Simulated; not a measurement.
# Run report: C, single-point calculation

C (10 atoms in the cell), computed with DFT PBE, scalar-relativistic, plane waves, PAW, PAW set soft_1, no spin polarisation.

The structure derives from an entry of the Crystallography Open Database. Figures and captions count atoms from 1; the log counts them from 0 in places.

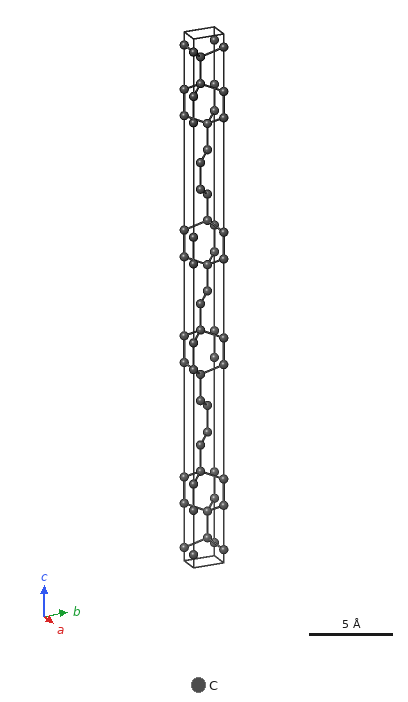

*The structure as given in the input (ball-and-stick view of the cell 3 times as large as that of the calculation, set on its symmetry axes, seen slightly off an axis).*

Near neighbours in the crystal (not all of them lie inside the picture): C has 4 C at 1.55 to 1.65 Å.

Results in brief:

- outcome: converged
- space group (tolerance 0.01 Å): R-3m (166)
- electrons treated: 40
- free energy: −2507.4735 eV
- Fermi energy: 14.477 eV
- gap on the k-point mesh: 4.08 eV
- pressure: −19.13 GPa
- largest force (length of the vector): 0.234 eV/Å
- hardware: 2 threads of Arm Neoverse N1, 98 GiB of memory available, shared host
- wall time: 34 s (CPU time 67 s)
- peak memory: 0.57 GiB

Input file:
```yaml
crystal:
  lattice:
    - [1.25978453, 0.7273369375, 10.9199333333]
    - [-1.25978453, 0.7273369375, 10.9199333333]
    - [0.0, -1.454673875, 10.9199333333]
  atoms:
    - { symbol: C, position: [0.0248257, 0.0248257, 0.0248257] }
    - { symbol: C, position: [0.9751743, 0.9751743, 0.9751743] }
    - { symbol: C, position: [0.108681065, 0.108681065, 0.108681065] }
    - { symbol: C, position: [0.891318935, 0.891318935, 0.891318935] }
    - { symbol: C, position: [0.1583663742, 0.1583663742, 0.1583663742] }
    - { symbol: C, position: [0.8416336258, 0.8416336258, 0.8416336258] }
    - { symbol: C, position: [0.3748589682, 0.3748589682, 0.3748589682] }
    - { symbol: C, position: [0.6251410318, 0.6251410318, 0.6251410318] }
    - { symbol: C, position: [0.4253192967, 0.4253192967, 0.4253192967] }
    - { symbol: C, position: [0.5746807033, 0.5746807033, 0.5746807033] }
basis:
  ecutwfc: 520.0
kpoints:
  mp_grid: { grid: [12, 12, 12] }
hamiltonian:
  xc: pbe
  pseudopotentials: { kind: paw, paw: { folder: soft_1 } }
scf:
  occupations: { method: gaussian, width: 0.05 }
output:
  forces: true
  stress: true
  eigenvalues: true
  write_density: true
  write_potential: true
  elf: true
  volumetric_format: npy
```

Run as:
```bash
dft run input.yaml --threads 2 --pin off --max-ram 4096MiB --backend cpu --events-out ev --progress --plain --runs-dir out
```

The program's output:
```
basis.fft_grid_basis auto: the FFT boxes are laid along the combinations [[1, -1, 0], [0, 1, 0], [0, -1, 1]] of the cell's own vectors, 2.520, 11.016 and 2.520 Å long. The dense box has 20×90×20 points. Along the cell's own vectors, as sized, it would have 90×90×90, 20.25 times as many. Of the 12 symmetry operations that the crystal satisfies within crystal.symmetry.tolerance (time reversal apart; of a slab, those that keep its plane) the dense box along the cell's own vectors carries 12, and the one as laid loses 8 of those. basis.fft_grid_basis: typed keeps the cell's own vectors: state it where this run's energies or levels are differenced outside the engine with another run's, or held beside a run that keeps those vectors. Those combinations have planes normal to reciprocal vector 3, as the cell's own vectors have. Each planar average written beside output.write_density, output.write_potential has a row for each plane of the box: 20. The volumetric files lie along those combinations, not along the cell's own vectors: a cube or XSF file states them, and fields.json those of NumPy files.
Engine: dft, aarch64-unknown-linux-gnu
Pseudopotentials: kind: paw
Pseudopotential: C, paw, valence charge 4, recommended cutoff 420 eV (normal), [file]
Functional definition: PBE
  parameter kappa = 0.804
  parameter beta = 0.06672455060314922
  exchange = pbe_x(kappa = kappa, mu = beta*pi^2/3)
  correlation = pbe_c(beta = beta)
Crystal: 10 atoms, lattice volume = 60.035 Å³
Basis set: ecut = 520 eV, 1631 PW (Γ), FFT grids on a1−a2, a2, −a2+a3, exchange–correlation on 40×180×40 points (8 copies of the dense FFT grid, shifted against one another)
Bands: 30, of which v1, the nominal top of the filled ones, is band 20 counted from 1 (19 counted from 0)
Symmetry: 12 space group operations
Space group: R-3m (ITA 166), of the structure as read, at distance tolerance 3.9e-5 Å
k-points: 189 of 1728
Non-local potential: C, projectors of the file, l = 0: 2, l = 1: 2, l = 2: 1
PAW form: soft (Blöchl's): semilocal exchange-correlation on the pseudo side does not see the compensation charge
PAW one-centre angular grid: C, 110 points (default); XC on 64 Gauss nodes
Initial density: superposition of atomic densities (chi_scale 0.1, normalization cell)
Initial wavefunctions: pseudopotential atomic-orbital guess
Functional: x = pbe(κ = 0.804, μ = 0.2195149727645171), c = pbe(β = 0.06672455060314922)
SCF iter   1: F=—  HF=-2509.851004 eV  |F-HF|=—  |Δ(HF+E_count)|=         —  Δρ=1.27e-1  dr2=6.86e0  ethr=3.10e-3  ⟨swp⟩=6.2  Hψ=25554  notcnv=0  defer=29
preconditioner: auto → none  [insulator: Δε(μ)=4.480 eV  Ē_g=16.438 eV  σ=0.050 eV  W_gap=1.00  n_scr=8 (ndim 8)  ℏωp=30.3 eV  f_vac=0.000  D(μ)=0.00/eV (n_scr^D=0)  ε∞_Penn≈4.4]
SCF iter   2: F=—  HF=-2507.735946 eV  |F-HF|=—  |Δ(HF+E_count)|=    2.12e0  Δρ=5.34e-2  dr2=1.10e0  ethr=3.10e-3  ⟨swp⟩=2.6  Hψ=12537  notcnv=0  defer=702
SCF iter   3: F=—  HF=-2507.471179 eV  |F-HF|=—  |Δ(HF+E_count)|=   2.65e-1  Δρ=4.73e-3  dr2=4.86e-3  ethr=2.75e-3  ⟨swp⟩=3.0  Hψ=9888  notcnv=0  defer=702
SCF iter   4: F=—  HF=-2507.473628 eV  |F-HF|=—  |Δ(HF+E_count)|=   2.45e-3  Δρ=4.87e-4  dr2=2.99e-4  ethr=1.21e-5  ⟨swp⟩=2.8  Hψ=9194  notcnv=0  defer=702
SCF iter   5: F=—  HF=-2507.473561 eV  |F-HF|=—  |Δ(HF+E_count)|=   6.77e-5  Δρ=1.72e-4  dr2=1.03e-5  ethr=7.46e-7  ⟨swp⟩=2.0  Hψ=7400  notcnv=0  defer=702
SCF iter   6: F=—  HF=-2507.473538 eV  |F-HF|=—  |Δ(HF+E_count)|=   2.26e-5  Δρ=4.49e-5  dr2=3.77e-7  ethr=2.57e-8  ⟨swp⟩=2.2  Hψ=9319  notcnv=0  defer=702
SCF iter   7: F=-2507.473539 eV  HF=-2507.473539 eV  |F-HF|=8.34e-9  |Δ(HF+E_count)|=   8.04e-7  Δρ=5.58e-6  dr2=2.04e-8  ethr=2.50e-10  ⟨swp⟩=15.8  Hψ=43196  notcnv=0
SCF 1 converged in 7 iterations: F = -2507.473539 eV  dr2 = 2.04e-8
  greatest PAW one-centre occupation: 0.639 electrons in one spin orbital (limit 2), on the C atom at site 5 (counted from 0), in its partial waves of l = 0
```

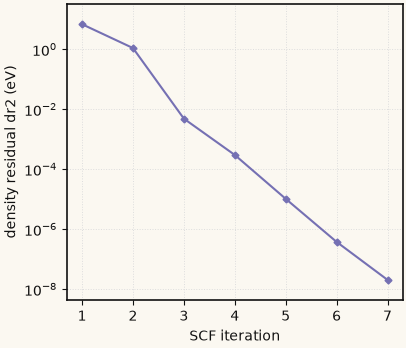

*Convergence of the self-consistent field: density residual dr2 against the SCF iteration.*

The residual falls at every step.

```
SCF converged after 7 iterations
Free energy (F): -2507.473539 eV
Harris-Foulkes:  -2507.473539 eV  (|F-HF|=8.34e-9)
Internal energy: -2507.473539 eV  (E = F + TS)
E sigma→0 (E₀):  -2507.473539 eV
Fermi energy:    14.477242 eV
--- Per-component energies (eV) ---
  E_band       = 147.896378
  E_kinetic    = 880.050086
  E_local      = -578.224315  (includes V_loc(G=0)·N_el)
  E_nonlocal   = 227.808162
  E_hartree    = 138.076281
  E_xc         = -472.248118
  E_vxc        = -582.858309  (∫ρ·V_xc dr)
  E_paw        = -998.057966  (= ΣΔE_a)
  E_vpaw       = -75.031460  (= ΣTr[D̂ρ^β])
  E_aug_tail   = 0.000013  (compensation charges beyond the density's cutoff)
  E_ewald      = -1704.877681
  E_smearing   = -0.000000  (= −TS)
  E_closure    = 0.000000  (closes the sum)
  Σ components = -2507.473539   (vs F -2507.473539, Δ=0.00e0)
--- Forces (eV/Å), atoms counted from 1 ---
  atom   1  C      0.00000000    -0.00000000     0.22619292
  atom   2  C     -0.00000000     0.00000000    -0.22619292
  atom   3  C      0.00000000    -0.00000000    -0.23399490
  atom   4  C      0.00000000     0.00000000     0.23399490
  atom   5  C      0.00000000     0.00000000     0.13983190
  atom   6  C     -0.00000000    -0.00000000    -0.13983190
  atom   7  C     -0.00000000     0.00000000    -0.20583511
  atom   8  C      0.00000000    -0.00000000     0.20583511
  atom   9  C      0.00000000     0.00000000     0.20045367
  atom  10  C     -0.00000000    -0.00000000    -0.20045367
  max |Σ_I F_I| component: 5.55e-17 eV/Å
--- Stress (GPa, compression-positive) ---
       -1.756330       0.000000      -0.000000
        0.000000      -1.756330       0.000000
       -0.000000       0.000000     -53.884519
  P = ⅓ Tr σ = -19.1324 GPa (-191.324 kbar)
--- Band table (eV; the first three rows and the last of 189) ---
  k-point 0: bands = ["-8.4241", "-7.4961", "-7.4176", "-4.7856", "-4.7728", "1.0987", "1.1343", "7.0323", "7.0933", "10.2873", "10.2873", "10.2909", "10.2909", "11.3901", "11.3901", "11.4529", "11.4529", "12.1990", "12.4385", "12.4385", "16.5156", "18.1920", "18.1920", "19.3640", "19.3640", "19.6591", "19.6591", "19.8005", "19.9629", "20.9266"]
  k-point 1: bands = ["-8.2520", "-7.3524", "-7.2209", "-4.7039", "-4.5321", "1.1336", "1.4008", "6.9613", "7.3202", "9.3826", "9.5249", "9.8974", "9.9653", "10.4787", "10.7962", "11.0463", "11.1882", "11.6855", "12.0103", "12.1557", "16.8041", "18.2305", "18.5806", "19.1021", "19.5723", "19.8118", "20.0900", "20.1672", "20.4602", "20.8759"]
  k-point 2: bands = ["-7.7375", "-6.8897", "-6.6661", "-4.3054", "-3.9685", "1.4489", "1.9615", "6.9581", "7.3691", "7.5541", "7.7409", "8.5270", "9.0767", "9.1287", "9.1731", "9.9535", "10.2933", "10.4903", "11.4699", "11.4905", "17.3433", "17.9025", "18.5667", "19.4137", "19.4666", "20.2822", "20.8116", "20.8830", "21.1485", "21.2190"]
  k-point 188: bands = ["-8.2008", "-8.1604", "-6.3143", "-6.2532", "-3.7255", "-0.3675", "3.8440", "3.9276", "10.1290", "10.1290", "10.2652", "10.2668", "10.7359", "10.7359", "10.7580", "10.7580", "12.0938", "12.0938", "12.1346", "12.1346", "18.0203", "18.0214", "18.5696", "18.5696", "18.6383", "18.6383", "20.2160", "20.2160", "20.6328", "20.6328"]
```

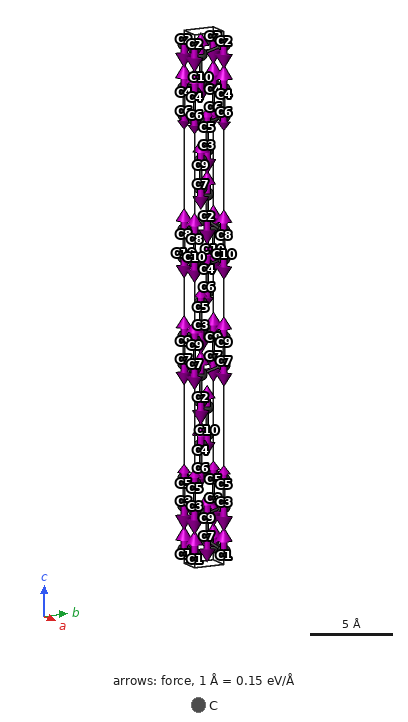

*Forces on the atoms as pink arrows (ball-and-stick view of the cell 3 times as large as that of the calculation, set on its symmetry axes, seen slightly off an axis; atoms are numbered from 1 in the order of the input).*

The largest act on C3, C4 (0.23 eV/Å); C1, C2 (0.23 eV/Å); C7, C8 (0.21 eV/Å); C9, C10 (0.20 eV/Å), among others. The geometry is not a stationary point of this energy.

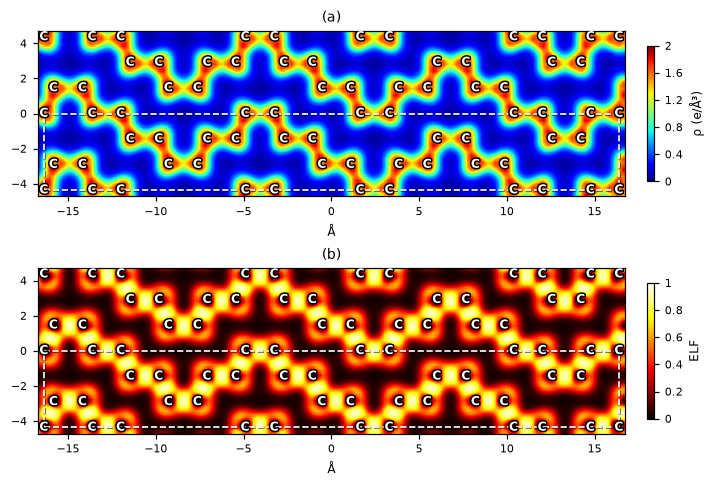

*(a) valence charge density (pseudo); (b) ELF on the (110) plane of the conventional cell.*

The section cuts through C sites. C–C (1.55 Å): ρ is about 1.6 e/Å³ halfway; the ELF peaks at about 0.95 between the atoms, as expected for localised, shared-pair bonding. Away from the nuclei the density in this plane falls to 0.07 e/Å³ at its lowest. In a PAW calculation such maps are meaningful between the atoms, not at the nuclei.

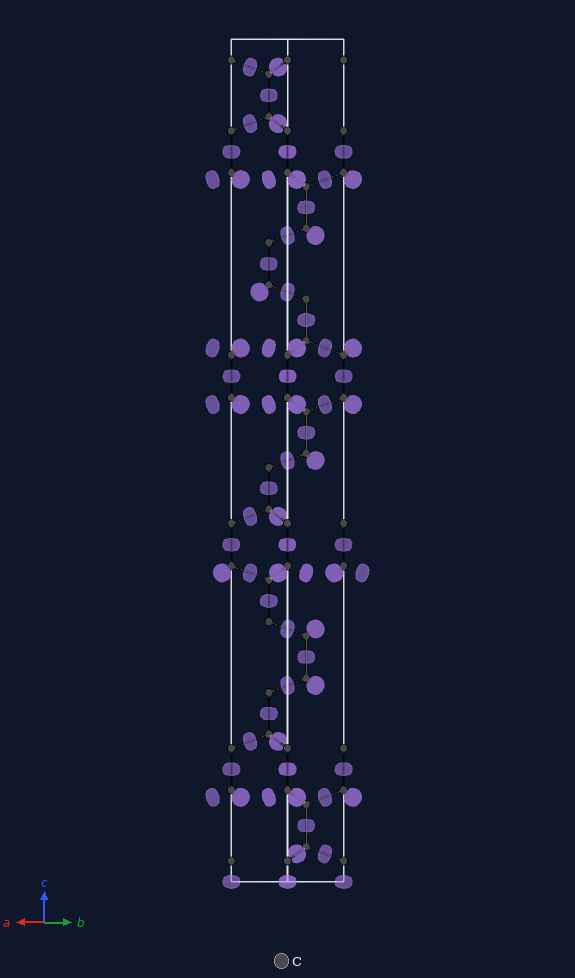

*Isosurface of the electron localisation function at 0.85 (purple), seen along [110]. Only the valence region is drawn (cores and ρ < 0.01 e/Å³ removed). Sticks mark near contacts. The outline is the cell set on symmetry axes.*

Along the contacts the grid gives the following. C–C (1.55 Å): the ELF peaks at about 0.95 between the atoms (localised, shared-pair bonding).
